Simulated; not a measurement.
## Geometry relaxation of Ti$_{16}$C (part 1 of 2)

- system: Ti$_{16}$C (slab, 17 atoms in the cell)
- method: DFT PBE, scalar-relativistic, plane waves, PAW, PAW set soft_1, no spin polarisation

The structure derives from an entry of the Crystallography Open Database. The input holds or restrains some coordinates. Forces given for the steps count only the free coordinates.

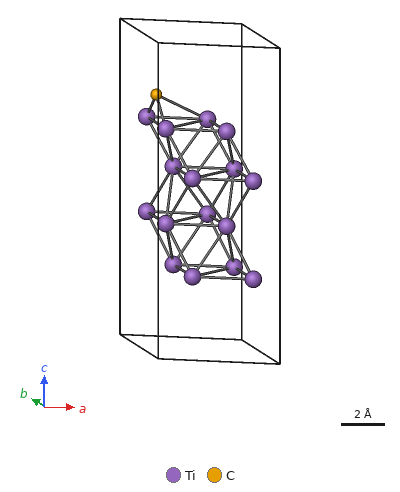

Figure 1. The starting structure (ball-and-stick view of the cell of the calculation, with the vacuum cut short, seen slightly off an axis). An atom can appear more than once, as a periodic image.

## Key numbers

| quantity | value |
| --- | --- |
| outcome | converged under the restraints of the input |
| electrons treated | 196 |
| free energy | −40237.1324 eV |
| work function, top face | 5.24 eV |
| work function, bottom face | 4.47 eV |
| Fermi energy | 2.917 eV |
| gap on the k-point mesh | none (metallic) |
| final volume | 670.00 Å³ |
| work function (upper face) | 5.24 eV |
| largest force (length of the vector) at the end, held atoms and coordinates included | 1.265 eV/Å |
| hardware | 4 threads of Arm Neoverse V2, 24 GiB of memory available, shared host |
| wall time | 2.1 min (CPU time 8 min) |
| peak memory | 2.1 GiB |

## Input file
```yaml
crystal:
  lattice:
    - [5.8763264169, 0.0, 0.0]
    - [-2.9381632085, 5.089047958, 0.0]
    - [0.0, 0.0, 22.4042080656]
  atoms:
    - { symbol: Ti, position: [0.3333333333, 0.1666666667, 0.1785378884] }
    - { symbol: Ti, position: [0.3333333333, 0.6666666667, 0.1785378884] }
    - { symbol: Ti, position: [0.8333333333, 0.1666666667, 0.1785378884] }
    - { symbol: Ti, position: [0.8333333333, 0.6666666667, 0.1785378884] }
    - { symbol: Ti, position: [0.1666666667, 0.3333333333, 0.2823234229] }
    - { symbol: Ti, position: [0.1666666667, 0.8333333333, 0.2823234229] }
    - { symbol: Ti, position: [0.6666666667, 0.3333333333, 0.2823234229] }
    - { symbol: Ti, position: [0.6666666667, 0.8333333333, 0.2823234229] }
    - { symbol: Ti, position: [0.3333333333, 0.1666666667, 0.3901740009] }
    - { symbol: Ti, position: [0.3333333333, 0.6666666667, 0.3901740009] }
    - { symbol: Ti, position: [0.8333333333, 0.1666666667, 0.3901740009] }
    - { symbol: Ti, position: [0.8333333333, 0.6666666667, 0.3901740009] }
    - { symbol: Ti, position: [0.1666666667, 0.3333333333, 0.4867035708] }
    - { symbol: Ti, position: [0.1666666667, 0.8333333333, 0.4867035708] }
    - { symbol: Ti, position: [0.6666666667, 0.3333333333, 0.4867035708] }
    - { symbol: Ti, position: [0.6666666667, 0.8333333333, 0.4867035708] }
    - { symbol: C, position: [0.1666666667, 0.5833333333, 0.5474064528] }
basis:
  ecutwfc: 420
kpoints:
  mp_grid: { grid: [6, 6, 1] }
hamiltonian:
  xc: pbe
  pseudopotentials: { kind: paw, paw: { folder: soft_1 } }
scf:
  occupations: { method: gaussian, width: 0.1 }
output:
  forces: true
  eigenvalues: true
relax:
  adjacent_minimum: "off"
  f_tol: 0.025
  max_steps: 16
  constraints:
    - { sites: [0, 1, 2, 3, 4, 5, 6, 7, 8, 9, 10, 11, 12, 13, 14, 15] }
    - { sites: [16], fix: xy }
efield:
  axis: 3
  dipole_correction: true
  ramp_width: 0.04
```

Launched with:
```bash
dft run input.yaml --threads 4 --pin off --max-ram 12288MiB --backend cpu --events-out ev --progress --plain --runs-dir out
```

## Output
```
Engine: dft, aarch64-unknown-linux-gnu
Pseudopotentials: kind: paw
Pseudopotential: Ti, paw, valence charge 12, recommended cutoff 420 eV (normal), [file]
Pseudopotential: C, paw, valence charge 4, recommended cutoff 420 eV (normal), [file]
Functional definition: PBE
  parameter kappa = 0.804
  parameter beta = 0.06672455060314922
  exchange = pbe_x(kappa = kappa, mu = beta*pi^2/3)
  correlation = pbe_c(beta = beta)
Crystal: 17 atoms, lattice volume = 669.996 Å³
Basis set: ecut = 420 eV, 13071 PW (Γ), exchange–correlation on 80×80×300 points (8 copies of the dense FFT grid, shifted against one another)
Bands: 118, of which v1, the nominal top of the filled ones, is band 98 counted from 1 (97 counted from 0)
Symmetry: 2 space group operations
Space group: Cm (ITA 8), of the structure as read, at distance tolerance 8.8e-5 Å
k-points: 13 of 36 (time reversal used)
Non-local potential: Ti, projectors of the file, l = 0: 3, l = 1: 2, l = 2: 3, l = 3: 1
Non-local potential: C, projectors of the file, l = 0: 2, l = 1: 2, l = 2: 1
PAW form: soft (Blöchl's): semilocal exchange-correlation on the pseudo side does not see the compensation charge
PAW one-centre angular grid: Ti, 590 points (default); XC on 64 Gauss nodes
PAW one-centre angular grid: C, 110 points (default); XC on 64 Gauss nodes
Initial density: superposition of atomic densities (neutral atoms: chi_scale 0, normalization atom)
Initial wavefunctions: pseudopotential atomic-orbital guess
Functional: x = pbe(κ = 0.804, μ = 0.2195149727645171), c = pbe(β = 0.06672455060314922)
SCF iter   1: F=—  HF=-40250.745853 eV  |F-HF|=—  |Δ(HF+E_count)|=         —  Δρ=6.28e-2  dr2=2.49e2  ethr=3.10e-3  p=0.000 e·Å  D=4.73e-8 V/Å  ΔV_dip=-0.00 eV  dr2_dipole=5.46e1  V_vac-E_F(+/−)=8.07/8.07 eV  ⟨swp⟩=9.9  Hψ=7499  notcnv=0
efield: sawtooth ramp at fractional position 0.8430 (placed from the atoms, in the widest stretch of the axis that holds none; the zero of the levels goes with the place), width 0.0400; the density the first Hamiltonian is built on has a dipole p = 0.000 e·Å; the dipole correction subtracts the counter field D = 4.73e-8 V/Å, which shifts the + side's vacuum level by -0.00 eV against the − side's; the planar-averaged density in the ramp window peaks in size at 3.1e-6 e/Å³
preconditioner: auto → LDOS  [metal: Δε(μ)=0.011 eV  Ē_g=2.942 eV  σ=0.100 eV  W_gap=0.06  n_scr=122 (ndim 8)  ℏωp=11.8 eV  f_vac=0.487  D(μ)=18.44/eV (n_scr^D=122)  β→1.0]
SCF iter   2: F=—  HF=-40274.661991 eV  |F-HF|=—  |Δ(HF+E_count)|=    2.39e1  Δρ=1.32e-1  dr2=1.85e3  ethr=3.10e-3  p=-1.098 e·Å  D=-2.96e-1 V/Å  ΔV_dip=6.64 eV  dr2_dipole=1.08e3  V_vac-E_F(+/−)=5.79/-0.85 eV  ⟨swp⟩=17.4  Hψ=11080  notcnv=0  defer=97  recentre
SCF iter   3: F=—  HF=-40239.180642 eV  |F-HF|=—  |Δ(HF+E_count)|=    3.55e1  Δρ=3.16e-2  dr2=6.95e1  ethr=3.10e-3  p=-0.145 e·Å  D=-3.91e-2 V/Å  ΔV_dip=0.88 eV  dr2_dipole=1.80e1  V_vac-E_F(+/−)=7.09/6.23 eV  ⟨swp⟩=12.1  Hψ=8806  notcnv=1  defer=59
SCF iter   4: F=—  HF=-40237.043420 eV  |F-HF|=—  |Δ(HF+E_count)|=    2.14e0  Δρ=1.04e-2  dr2=6.29e0  ethr=3.10e-3  p=0.018 e·Å  D=4.94e-3 V/Å  ΔV_dip=-0.11 eV  dr2_dipole=1.87e0  V_vac-E_F(+/−)=5.82/5.92 eV  ⟨swp⟩=6.2  Hψ=3468  notcnv=0  defer=80
SCF iter   5: F=—  HF=-40236.957532 eV  |F-HF|=—  |Δ(HF+E_count)|=   8.59e-2  Δρ=6.33e-3  dr2=3.98e0  ethr=3.10e-3  p=-0.205 e·Å  D=-5.54e-2 V/Å  ΔV_dip=1.24 eV  dr2_dipole=2.09e0  V_vac-E_F(+/−)=5.66/4.42 eV  ⟨swp⟩=2.5  Hψ=1990  notcnv=0  defer=59
SCF iter   6: F=—  HF=-40236.931936 eV  |F-HF|=—  |Δ(HF+E_count)|=   2.56e-2  Δρ=2.24e-3  dr2=8.27e-2  ethr=2.03e-3  p=-0.277 e·Å  D=-7.47e-2 V/Å  ΔV_dip=1.67 eV  dr2_dipole=3.27e-3  V_vac-E_F(+/−)=5.56/3.90 eV  ⟨swp⟩=2.5  Hψ=1831  notcnv=0  defer=56
SCF iter   7: F=—  HF=-40236.914225 eV  |F-HF|=—  |Δ(HF+E_count)|=   1.77e-2  Δρ=6.74e-4  dr2=3.84e-3  ethr=4.22e-5  p=-0.212 e·Å  D=-5.73e-2 V/Å  ΔV_dip=1.28 eV  dr2_dipole=2.15e-3  V_vac-E_F(+/−)=5.55/4.27 eV  ⟨swp⟩=4.3  Hψ=2451  notcnv=0  defer=59
SCF iter   8: F=—  HF=-40236.918779 eV  |F-HF|=—  |Δ(HF+E_count)|=   4.55e-3  Δρ=3.68e-4  dr2=1.27e-3  ethr=1.96e-6  p=-0.171 e·Å  D=-4.61e-2 V/Å  ΔV_dip=1.03 eV  dr2_dipole=1.54e-4  V_vac-E_F(+/−)=5.51/4.47 eV  ⟨swp⟩=3.9  Hψ=3011  notcnv=0  defer=54
SCF iter   9: F=—  HF=-40236.918972 eV  |F-HF|=—  |Δ(HF+E_count)|=   1.93e-4  Δρ=1.22e-4  dr2=9.28e-4  ethr=6.49e-7  p=-0.166 e·Å  D=-4.47e-2 V/Å  ΔV_dip=1.00 eV  dr2_dipole=6.92e-4  V_vac-E_F(+/−)=5.50/4.50 eV  ⟨swp⟩=2.8  Hψ=2749  notcnv=0  defer=53
SCF iter  10: F=—  HF=-40236.919069 eV  |F-HF|=—  |Δ(HF+E_count)|=   9.71e-5  Δρ=4.98e-5  dr2=3.43e-5  ethr=4.73e-7  p=-0.170 e·Å  D=-4.58e-2 V/Å  ΔV_dip=1.03 eV  dr2_dipole=1.76e-7  V_vac-E_F(+/−)=5.50/4.47 eV  ⟨swp⟩=2.0  Hψ=1553  notcnv=0  defer=53
SCF iter  11: F=-40236.919070 eV  HF=-40236.919074 eV  |F-HF|=4.29e-6  |Δ(HF+E_count)|=   5.41e-6  Δρ=2.02e-5  dr2=8.36e-6  ethr=7.97e-9  p=-0.171 e·Å  D=-4.61e-2 V/Å  ΔV_dip=1.03 eV  dr2_dipole=3.78e-7  V_vac-E_F(+/−)=5.50/4.46 eV  ⟨swp⟩=24.2  Hψ=9119  notcnv=0
SCF 1 converged in 11 iterations: F = -40236.919070 eV  dr2 = 8.36e-6
  greatest PAW one-centre occupation: 0.999 electrons in one spin orbital (limit 2), on the Ti atom at site 5 (counted from 0), in its partial waves of l = 0
relax step   1: F+E_penalty+E_count = -40236.91906999 eV  Δ(F+E_penalty+E_count) = +0.000e0 eV  max|allowed force component| = 2.219e0 eV/Å  Δτ_max = 0.0000 Å  (11 SCF iters, dr2 threshold 1.56e-5 eV, accepted)
Initial density: handed on by an earlier stage of this run
Initial wavefunctions: those handed on with the density
iter 1 solved again at ethr=2.74e-4 eV; its pass at ethr=3.10e-3 eV (dr2=5.37e-1 eV) is discarded
SCF iter   1: F=—  HF=-40237.131430 eV  |F-HF|=—  |Δ(HF+E_count)|=         —  Δρ=4.06e-3  dr2=5.85e-1  ethr=2.74e-4  p=-0.171 e·Å  D=-4.61e-2 V/Å  ΔV_dip=1.03 eV  dr2_dipole=1.89e-1  V_vac-E_F(+/−)=5.51/4.47 eV  ⟨swp⟩=1.0  Hψ=4082  notcnv=0  defer=44
efield: sawtooth ramp at fractional position 0.8430 (handed on by an earlier solve), width 0.0400; the density the first Hamiltonian is built on has a dipole p = -0.171 e·Å; the dipole correction subtracts the counter field D = -4.61e-2 V/Å, which shifts the + side's vacuum level by +1.03 eV against the − side's; the planar-averaged density in the ramp window peaks in size at 6.2e-6 e/Å³
preconditioner: auto → LDOS  [metal: Δε(μ)=0.029 eV  Ē_g=2.372 eV  σ=0.100 eV  W_gap=0.16  n_scr=122 (ndim 8)  ℏωp=11.8 eV  f_vac=0.501  D(μ)=29.35/eV (n_scr^D=266)  β→1.0]
SCF iter   2: F=—  HF=-40237.106568 eV  |F-HF|=—  |Δ(HF+E_count)|=   2.49e-2  Δρ=2.44e-3  dr2=6.69e-2  ethr=2.74e-4  p=-0.143 e·Å  D=-3.87e-2 V/Å  ΔV_dip=0.87 eV  dr2_dipole=2.30e-3  V_vac-E_F(+/−)=5.33/4.46 eV  ⟨swp⟩=2.0  Hψ=2099  notcnv=0  defer=44
SCF iter   3: F=—  HF=-40237.096530 eV  |F-HF|=—  |Δ(HF+E_count)|=   1.00e-2  Δρ=6.26e-4  dr2=1.22e-2  ethr=3.41e-5  p=-0.150 e·Å  D=-4.05e-2 V/Å  ΔV_dip=0.91 eV  dr2_dipole=3.01e-3  V_vac-E_F(+/−)=5.37/4.46 eV  ⟨swp⟩=2.8  Hψ=2074  notcnv=0  defer=46
SCF iter   4: F=—  HF=-40237.095623 eV  |F-HF|=—  |Δ(HF+E_count)|=   9.07e-4  Δρ=1.74e-4  dr2=1.10e-3  ethr=6.20e-6  p=-0.147 e·Å  D=-3.98e-2 V/Å  ΔV_dip=0.89 eV  dr2_dipole=3.69e-4  V_vac-E_F(+/−)=5.35/4.46 eV  ⟨swp⟩=2.0  Hψ=2002  notcnv=0  defer=46
SCF iter   5: F=-40237.095559 eV  HF=-40237.095566 eV  |F-HF|=7.68e-6  |Δ(HF+E_count)|=   5.69e-5  Δρ=4.22e-5  dr2=2.38e-5  ethr=5.10e-8  p=-0.147 e·Å  D=-3.96e-2 V/Å  ΔV_dip=0.89 eV  dr2_dipole=1.18e-6  V_vac-E_F(+/−)=5.35/4.46 eV  ⟨swp⟩=12.8  Hψ=6779  notcnv=0
SCF 2 converged in 5 iterations: F = -40237.095559 eV  dr2 = 2.38e-5
relax step   2: F+E_penalty+E_count = -40237.09555858 eV  Δ(F+E_penalty+E_count) = -1.765e-1 eV  max|allowed force component| = 1.003e0 eV/Å  Δτ_max = 0.1078 Å  (5 SCF iters, dr2 threshold 1.00e-4 eV, accepted)
SCF iter   1: F=—  HF=-40237.152445 eV  |F-HF|=—  |Δ(HF+E_count)|=         —  Δρ=3.05e-3  dr2=2.74e-1  ethr=1.65e-3  p=-0.147 e·Å  D=-3.96e-2 V/Å  ΔV_dip=0.89 eV  dr2_dipole=7.44e-2  V_vac-E_F(+/−)=5.36/4.47 eV  ⟨swp⟩=2.2  Hψ=2438  notcnv=0  defer=34
efield: sawtooth ramp at fractional position 0.8430 (handed on by an earlier solve), width 0.0400; the density the first Hamiltonian is built on has a dipole p = -0.147 e·Å; the dipole correction subtracts the counter field D = -3.96e-2 V/Å, which shifts the + side's vacuum level by +0.89 eV against the − side's; the planar-averaged density in the ramp window peaks in size at 6.0e-6 e/Å³
preconditioner: auto → LDOS  [metal: Δε(μ)=0.024 eV  Ē_g=2.382 eV  σ=0.100 eV  W_gap=0.13  n_scr=122 (ndim 8)  ℏωp=11.8 eV  f_vac=0.502  D(μ)=29.02/eV (n_scr^D=252)  β→1.0]
SCF iter   2: F=—  HF=-40237.138135 eV  |F-HF|=—  |Δ(HF+E_count)|=   1.43e-2  Δρ=1.82e-3  dr2=3.28e-2  ethr=1.40e-4  p=-0.124 e·Å  D=-3.34e-2 V/Å  ΔV_dip=0.75 eV  dr2_dipole=4.28e-5  V_vac-E_F(+/−)=5.21/4.46 eV  ⟨swp⟩=2.0  Hψ=2230  notcnv=0  defer=46
SCF iter   3: F=—  HF=-40237.132516 eV  |F-HF|=—  |Δ(HF+E_count)|=   5.62e-3  Δρ=4.98e-4  dr2=7.98e-3  ethr=1.68e-5  p=-0.130 e·Å  D=-3.50e-2 V/Å  ΔV_dip=0.78 eV  dr2_dipole=1.99e-3  V_vac-E_F(+/−)=5.25/4.46 eV  ⟨swp⟩=2.9  Hψ=2683  notcnv=0  defer=46
SCF iter   4: F=—  HF=-40237.131964 eV  |F-HF|=—  |Δ(HF+E_count)|=   5.52e-4  Δρ=1.54e-4  dr2=6.74e-4  ethr=4.07e-6  p=-0.127 e·Å  D=-3.44e-2 V/Å  ΔV_dip=0.77 eV  dr2_dipole=1.97e-4  V_vac-E_F(+/−)=5.24/4.46 eV  ⟨swp⟩=2.0  Hψ=2051  notcnv=0  defer=45
SCF iter   5: F=-40237.131912 eV  HF=-40237.131913 eV  |F-HF|=1.54e-6  |Δ(HF+E_count)|=   5.13e-5  Δρ=3.17e-5  dr2=1.22e-5  ethr=3.21e-8  p=-0.127 e·Å  D=-3.42e-2 V/Å  ΔV_dip=0.77 eV  dr2_dipole=6.37e-7  V_vac-E_F(+/−)=5.23/4.46 eV  ⟨swp⟩=12.1  Hψ=6806  notcnv=0
SCF 3 converged in 5 iterations: F = -40237.131912 eV  dr2 = 1.22e-5
relax step   3: F+E_penalty+E_count = -40237.13191163 eV  Δ(F+E_penalty+E_count) = -3.635e-2 eV  max|allowed force component| = 1.199e-1 eV/Å  Δτ_max = 0.0803 Å  (5 SCF iters, dr2 threshold 6.28e-5 eV, accepted)
SCF iter   1: F=—  HF=-40237.132607 eV  |F-HF|=—  |Δ(HF+E_count)|=         —  Δρ=3.01e-4  dr2=2.55e-3  ethr=1.41e-5  p=-0.127 e·Å  D=-3.42e-2 V/Å  ΔV_dip=0.77 eV  dr2_dipole=7.23e-4  V_vac-E_F(+/−)=5.23/4.46 eV  ⟨swp⟩=2.0  Hψ=2118  notcnv=0
efield: sawtooth ramp at fractional position 0.8430 (handed on by an earlier solve), width 0.0400; the density the first Hamiltonian is built on has a dipole p = -0.127 e·Å; the dipole correction subtracts the counter field D = -3.42e-2 V/Å, which shifts the + side's vacuum level by +0.77 eV against the − side's; the planar-averaged density in the ramp window peaks in size at 6.0e-6 e/Å³
preconditioner: auto → LDOS  [metal: Δε(μ)=0.027 eV  Ē_g=2.371 eV  σ=0.100 eV  W_gap=0.15  n_scr=122 (ndim 8)  ℏωp=11.8 eV  f_vac=0.502  D(μ)=29.26/eV (n_scr^D=266)  β→1.0]
SCF iter   2: F=—  HF=-40237.132466 eV  |F-HF|=—  |Δ(HF+E_count)|=   1.42e-4  Δρ=1.66e-4  dr2=2.56e-4  ethr=1.30e-6  p=-0.129 e·Å  D=-3.47e-2 V/Å  ΔV_dip=0.78 eV  dr2_dipole=5.35e-6  V_vac-E_F(+/−)=5.24/4.47 eV  ⟨swp⟩=2.0  Hψ=2201  notcnv=0
SCF iter   3: F=—  HF=-40237.132431 eV  |F-HF|=—  |Δ(HF+E_count)|=   3.47e-5  Δρ=5.17e-5  dr2=6.38e-5  ethr=1.30e-7  p=-0.128 e·Å  D=-3.45e-2 V/Å  ΔV_dip=0.77 eV  dr2_dipole=1.14e-5  V_vac-E_F(+/−)=5.24/4.47 eV  ⟨swp⟩=2.8  Hψ=2611  notcnv=0
SCF iter   4: F=—  HF=-40237.132426 eV  |F-HF|=—  |Δ(HF+E_count)|=   4.89e-6  Δρ=1.32e-5  dr2=4.49e-6  ethr=3.25e-8  p=-0.128 e·Å  D=-3.46e-2 V/Å  ΔV_dip=0.77 eV  dr2_dipole=1.47e-6  V_vac-E_F(+/−)=5.24/4.47 eV  ⟨swp⟩=2.0  Hψ=2024  notcnv=0
SCF iter   5: F=-40237.132425 eV  HF=-40237.132426 eV  |F-HF|=1.16e-7  |Δ(HF+E_count)|=   3.76e-7  Δρ=3.31e-6  dr2=2.17e-7  ethr=4.58e-10  p=-0.128 e·Å  D=-3.46e-2 V/Å  ΔV_dip=0.77 eV  dr2_dipole=5.11e-8  V_vac-E_F(+/−)=5.24/4.47 eV  ⟨swp⟩=10.4  Hψ=5830  notcnv=0
SCF 4 converged in 5 iterations: F = -40237.132425 eV  dr2 = 2.17e-7
relax step   4: F+E_penalty+E_count = -40237.13242545 eV  Δ(F+E_penalty+E_count) = -5.138e-4 eV  max|allowed force component| = 3.043e-3 eV/Å  Δτ_max = 0.0081 Å  (5 SCF iters, dr2 threshold 8.98e-7 eV, accepted)
iter 1 solved again at ethr=1.18e-10 eV; its pass at ethr=3.10e-3 eV (dr2=2.32e-7 eV) is discarded
SCF iter   1: F=—  HF=-40237.132631 eV  |F-HF|=—  |Δ(HF+E_count)|=         —  Δρ=3.42e-6  dr2=2.31e-7  ethr=1.18e-10  p=-0.128 e·Å  D=-3.46e-2 V/Å  ΔV_dip=0.77 eV  dr2_dipole=5.95e-8  V_vac-E_F(+/−)=5.24/4.47 eV  ⟨swp⟩=1.6  Hψ=3654  notcnv=0
efield: sawtooth ramp at fractional position 0.8430 (handed on by an earlier solve), width 0.0400; the density the first Hamiltonian is built on has a dipole p = -0.128 e·Å; the dipole correction subtracts the counter field D = -3.46e-2 V/Å, which shifts the + side's vacuum level by +0.77 eV against the − side's; the planar-averaged density in the ramp window peaks in size at 6.0e-6 e/Å³
preconditioner: auto → LDOS  [metal: Δε(μ)=0.027 eV  Ē_g=2.371 eV  σ=0.100 eV  W_gap=0.15  n_scr=122 (ndim 8)  ℏωp=11.8 eV  f_vac=0.502  D(μ)=29.25/eV (n_scr^D=266)  β→1.0]
SCF iter   2: F=—  HF=-40237.132426 eV  |F-HF|=—  |Δ(HF+E_count)|=   2.05e-4  Δρ=1.90e-6  dr2=5.82e-8  ethr=5.10e-11  p=-0.128 e·Å  D=-3.46e-2 V/Å  ΔV_dip=0.77 eV  dr2_dipole=5.63e-10  V_vac-E_F(+/−)=5.24/4.47 eV  ⟨swp⟩=2.8  Hψ=5729  notcnv=0
SCF iter   3: F=-40237.132426 eV  HF=-40237.132426 eV  |F-HF|=6.07e-9  |Δ(HF+E_count)|=   1.26e-8  Δρ=6.89e-7  dr2=9.57e-9  ethr=2.97e-11  p=-0.128 e·Å  D=-3.46e-2 V/Å  ΔV_dip=0.77 eV  dr2_dipole=8.12e-10  V_vac-E_F(+/−)=5.24/4.47 eV  ⟨swp⟩=2.2  Hψ=4755  notcnv=0
SCF 5 converged in 3 iterations: F = -40237.132426 eV  dr2 = 9.57e-9
relax step   5: F+E_penalty+E_count = -40237.13242568 eV  Δ(F+E_penalty+E_count) = -2.261e-7 eV  max|allowed force component| = 2.721e-3 eV/Å  Δτ_max = 0.0000 Å  (3 SCF iters, accepted)
```

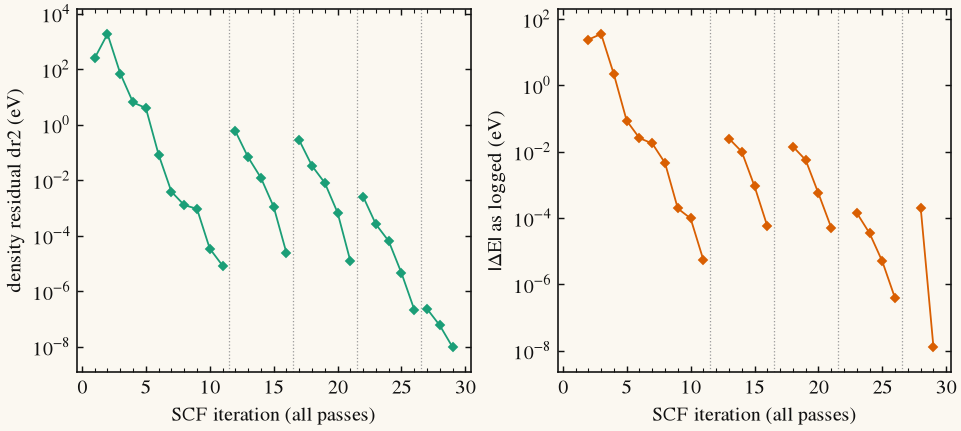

Figure 2. Convergence of the self-consistent field: density residual dr2 and size of the energy change against the SCF iteration. The dotted lines part the SCF passes of the relaxation: geometry steps, rejected trials and re-solves on a re-selected basis. The 5 passes take 3 to 11 iterations each, 29 in all.

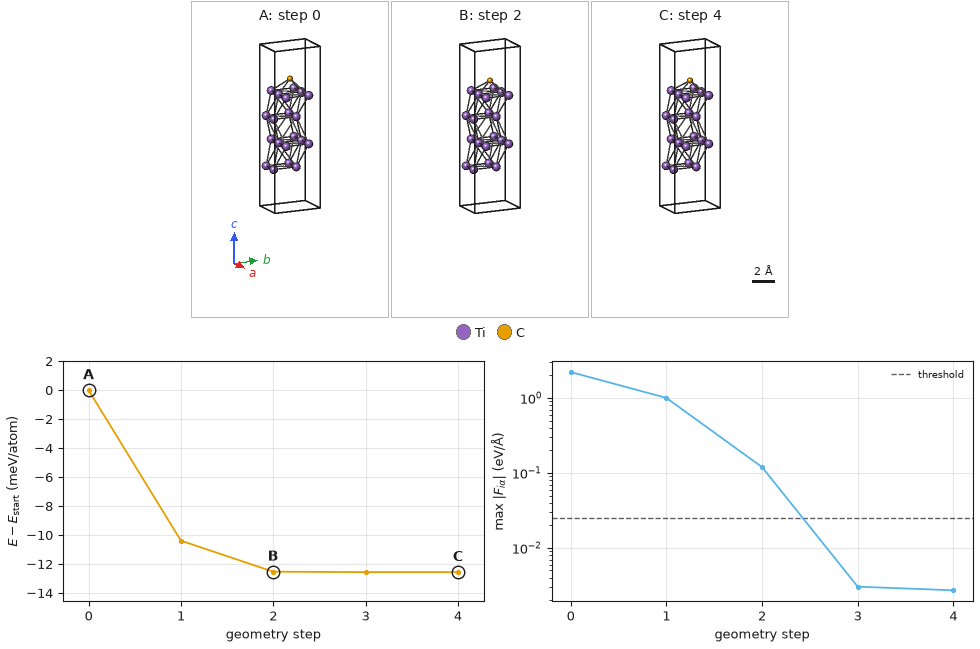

Figure 3. Frames of the restrained relaxation (ball-and-stick view of the cell of the calculation, with the vacuum cut short (origin shifted), seen slightly off an axis) above the curves, on which the letters mark them (the first geometry is step 0 here and step 1 in the log).
